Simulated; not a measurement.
# SrMoO3 (Pm-3m): a soft mode frozen in, part 2 of 2

Which phase does SrMoO3 (Pm-3m) fall into along its unstable mode, and how much energy does it gain?

DFT PBEsol, scalar-relativistic, plane waves, PAW; PAW set soft_1.

So far, highest frequency on the path or at a solved wavevector (cm⁻¹): step 2 (phonons on a q mesh) 714. Also lowest frequency on the path (cm⁻¹): step 2 -21.2.

## Step 3: The mode frozen in, largest atomic shift 0 Å

The mode followed lies at q = (-0.5, -0.5, -0.5) with frequency 21.2i cm⁻¹ and is 3-fold degenerate, the softest among the wavevectors solved. At small amplitude the distorted cell has space group no. 74 by a symmetry search on the positions. The undistorted cell that holds it gives the zero of energy on the same k mesh.

System of this step: SrMoO3. It takes space group Pm-3m (No. 221, cubic). Conventional cell: a = 3.951 Å, b = 3.951 Å, c = 3.951 Å, α = 90.00°, β = 90.00°, γ = 90.00°. Nearest to Sr lie 12 O at 2.79 Å. Nearest to Mo lie 6 O at 1.98 Å. O has 2 Mo at 1.98 Å and 4 Sr at 2.79 Å nearest. Farther neighbours and most contacts between anions are not listed.

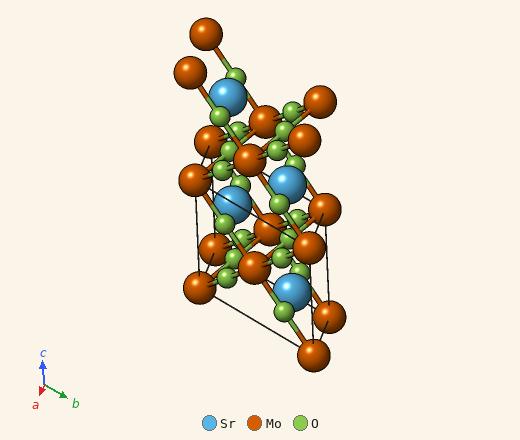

The cell of this step (strontium blue, molybdenum orange, oxygen green). 1×1×2 cells are drawn. Some periodic images of atoms are drawn too.

File input.yaml:

```yaml
crystal:
  lattice:
    - [3.9505404181, 3.9505404181, 0.0]
    - [3.9505404181, 0.0, 3.9505404181]
    - [3.9505404181, 0.0, -3.9505404181]
  atoms:
    - { symbol: Sr, position: [0.5, 0.25, 0.75] }
    - { symbol: Sr, position: [0.5, 0.75, 0.25] }
    - { symbol: Mo, position: [0.0, 0.5, 0.5] }
    - { symbol: Mo, position: [0.0, 0.0, 0.0] }
    - { symbol: O, position: [0.0, 0.25, 0.25] }
    - { symbol: O, position: [0.0, 0.75, 0.75] }
    - { symbol: O, position: [0.5, 0.25, 0.25] }
    - { symbol: O, position: [0.5, 0.75, 0.75] }
    - { symbol: O, position: [0.0, 0.25, 0.75] }
    - { symbol: O, position: [0.0, 0.75, 0.25] }
kpoints:
  mp_grid: { grid: [10, 10, 10] }
hamiltonian:
  xc: pbesol
  pseudopotentials: { kind: paw, paw: { folder: soft_1 }, xc_functional: pbe }
scf:
  occupations: { method: methfessel_paxton, width: 0.2 }
output:
  forces: true
  stress: true
  eigenvalues: true
```

Command:

```bash
$ dft run input.yaml --threads 4 --pin off --max-ram 10240MiB --backend cpu --events-out ev --progress --plain --runs-dir out
```

Numbers of over 12 decimals in the logs are rounded to 6 here.

The program printed:

```text
[...]
Crystal: 10 atoms, lattice volume = 123.310 Å³
Basis set: ecut = 420 eV, 2421 PW (Γ), exchange–correlation on 80×80×80 points (8 copies of the dense FFT grid, shifted against one another)
Bands: 52, of which v1, the nominal top of the filled ones, is band 42 counted from 1 (41 counted from 0)
Symmetry: 96 space group operations
[...]
k-points: 47 of 1000
[...]
k-point 0: bands = [... 38 lower, 10.5951, 10.5951, 12.0145, 12.0145, 12.0145, 15.8999, 15.8999, 15.8999, ... 6 higher]
  k-point 1: bands = [... 38 lower, 10.5204, 10.5623, 12.1657, 12.2100, 12.2100, 15.7837, 15.8101, 15.8101, ... 6 higher]
  k-point 2: bands = [... 38 lower, 10.3233, 10.4686, 12.5358, 12.6525, 12.6525, 15.5056, 15.5601, 15.5601, ... 6 higher]
  k-point 46: bands = [... 38 lower, 9.6744, 10.1637, 13.2234, 13.9881, 14.7928, 14.8020, 14.9042, 15.1465, ... 6 higher]
[key lines of the parts left out:]
SCF converged after 10 iterations
Free energy (F): -20154.187078 eV
Fermi energy:    14.069311 eV
P = ⅓ Tr σ = -0.0003 GPa (-0.003 kbar)
```

It took 5.2 s on 4 threads of Arm Neoverse V2, shared host; peak memory 0.58 GiB; 20 s of CPU time.

Numbers from this step:

```
pressure                         : -2.85e-4 GPa
energy from the undistorted cell : 0 meV/atom
```

The run ends at a pressure of 0.00 GPa.

## Step 4: The mode frozen in, largest atomic shift 0.04 Å

The atoms are moved along the unstable eigenvector, the largest shift by 0.04 Å, with the cell fixed.

input.yaml, the sections that differ from step 3:

```yaml
crystal:
  lattice:
    - [3.9505404181, 3.9505404181, 0.0]
    - [3.9505404181, 0.0, 3.9505404181]
    - [3.9505404181, 0.0, -3.9505404181]
  atoms:
    - { symbol: Sr, position: [0.5, 0.25, 0.75] }
    - { symbol: Sr, position: [0.5, 0.75, 0.25] }
    - { symbol: Mo, position: [0.0, 0.5, 0.5] }
    - { symbol: Mo, position: [0.0, 0.0, 0.0] }
    - { symbol: O, position: [0.0, 0.2464202023, 0.2535797977] }
    - { symbol: O, position: [0.0, 0.7535797977, 0.7464202023] }
    - { symbol: O, position: [0.5, 0.2464202023, 0.2535797977] }
    - { symbol: O, position: [0.5, 0.7535797977, 0.7464202023] }
    - { symbol: O, position: [-0.0071595955, 0.2571595955, 0.7571595955] }
    - { symbol: O, position: [0.0071595955, 0.7428404045, 0.2428404045] }
# kpoints, hamiltonian, scf, output: as in step 3
```

The program printed:

```text
[...]
Crystal: 10 atoms, lattice volume = 123.310 Å³
Basis set: ecut = 420 eV, 2421 PW (Γ), exchange–correlation on 80×80×80 points (8 copies of the dense FFT grid, shifted against one another)
Bands: 52, of which v1, the nominal top of the filled ones, is band 42 counted from 1 (41 counted from 0)
Symmetry: 8 space group operations
[...]
k-points: 171 of 1000
[...]
k-point 0: bands = [... 38 lower, 10.5874, 10.5892, 12.0146, 12.0160, 12.0172, 15.8136, 15.8530, 15.8951, ... 6 higher]
  k-point 1: bands = [... 38 lower, 10.5152, 10.5559, 12.1658, 12.2101, 12.2117, 15.7623, 15.7962, 15.8002, ... 6 higher]
  k-point 2: bands = [... 38 lower, 10.3204, 10.4633, 12.5352, 12.6513, 12.6526, 15.4995, 15.5531, 15.5537, ... 6 higher]
  k-point 170: bands = [... 38 lower, 9.6737, 10.1618, 13.2214, 13.9843, 14.7877, 14.7925, 14.9051, 15.1426, ... 6 higher]
[key lines of the parts left out:]
SCF converged after 10 iterations
Free energy (F): -20154.187163 eV
Fermi energy:    14.066222 eV
P = ⅓ Tr σ = -0.0234 GPa (-0.234 kbar)
```

Run time: 18 s. Hardware: 4 threads; peak memory 0.97 GiB.

This step gave:

* pressure: -0.02345 GPa
* energy from the undistorted cell: -0.01 meV/atom

The energy, extrapolated to zero smearing, is -0.01 meV/atom against the undistorted cell.

The run ends at a pressure of -0.02 GPa, with forces up to 6.1e-4 eV/Å.

## Step 5: Energy along the mode, all amplitudes (two of the runs are shown above)

An imaginary frequency means negative curvature, so the energy should fall and then rise again as anharmonic terms take over.

Numbers from this step:

| Property | Result |
| --- | --- |
| depth at the lowest point sampled | 0.01 meV/atom |
| largest atomic shift at that point | 0.04 Å |

The energy from the parent by largest atomic shift:

| largest atomic shift (Å) | energy from the parent (meV/atom) |
| --- | --- |
| 0.000 | 0 |
| 0.040 | -0.01 |
| 0.080 | -0.008 |
| 0.140 | 0.233 |
| 0.220 | 1.95 |
| 0.320 | 9.47 |

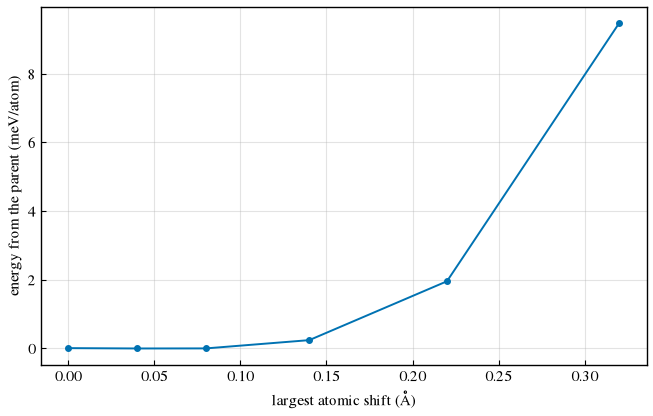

Energy from the parent against largest atomic shift.

Displacement at unit largest shift by atom:

```csv
atom,x (Å),y (Å),z (Å),size
Sr1,0.000,0.000,0.000,0.000
Sr2,0.000,0.000,0.000,0.000
Mo3,0.000,0.000,0.000,0.000
Mo4,0.000,0.000,0.000,0.000
O5,0.000,0.000,-0.707,0.707
O6,0.000,0.000,0.707,0.707
O7,0.000,0.000,-0.707,0.707
O8,0.000,0.000,0.707,0.707
O9,0.707,-0.707,0.000,1.000
O10,-0.707,0.707,0.000,1.000
```

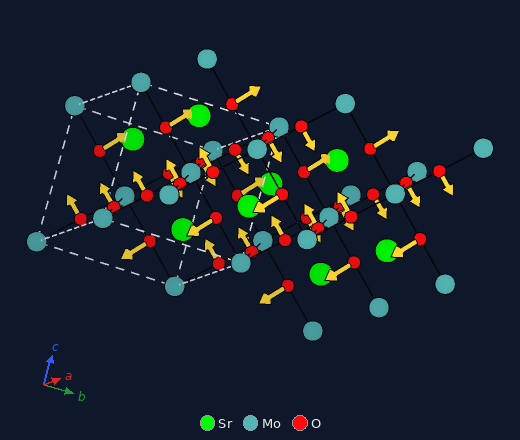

Displacement at unit largest shift as arrows, the longest 1.000 Å. 2×2×1 cells are drawn. Some periodic images of atoms are drawn too.

## Step 6: Outcome

| Quantity | Value |
| --- | --- |
| unstable mode of the parent | q = (-0.5, -0.5, -0.5), 21i cm⁻¹ |
| depth at the lowest point sampled | 0.01 meV/atom |
| largest atomic shift at that point | 0.04 Å |

**Reading.** Freezing this pattern in gains under 0.02 meV/atom on the steps tried, so a well, if there is one, is too shallow to show. Magnetic starts were tried first and their moments did not last, so the runs shown are non-magnetic; if the real compound is magnetic, its cell and modes can differ much. With no gap, or one that is small against the smearing, the frequencies hang on the k mesh and the smearing, most of all near Kohn anomalies. The PAW files were made for PBE and serve the other functionals too. A phonon run warned that its eigensolver left some bands unconverged in a pass. These are harmonic frequencies at zero temperature: anharmonic shifts, linewidths and thermal expansion are left out.

[Logs are printed without paths, hosts, clocks, repeated set-up lines and the standing remarks that a program may print on its own settings, such as how far it seeks lower states.]

[Hosts, paths, dates, database ids (printed as entryN), source tags and the programs' standing remarks are cut or masked in the printed files.]
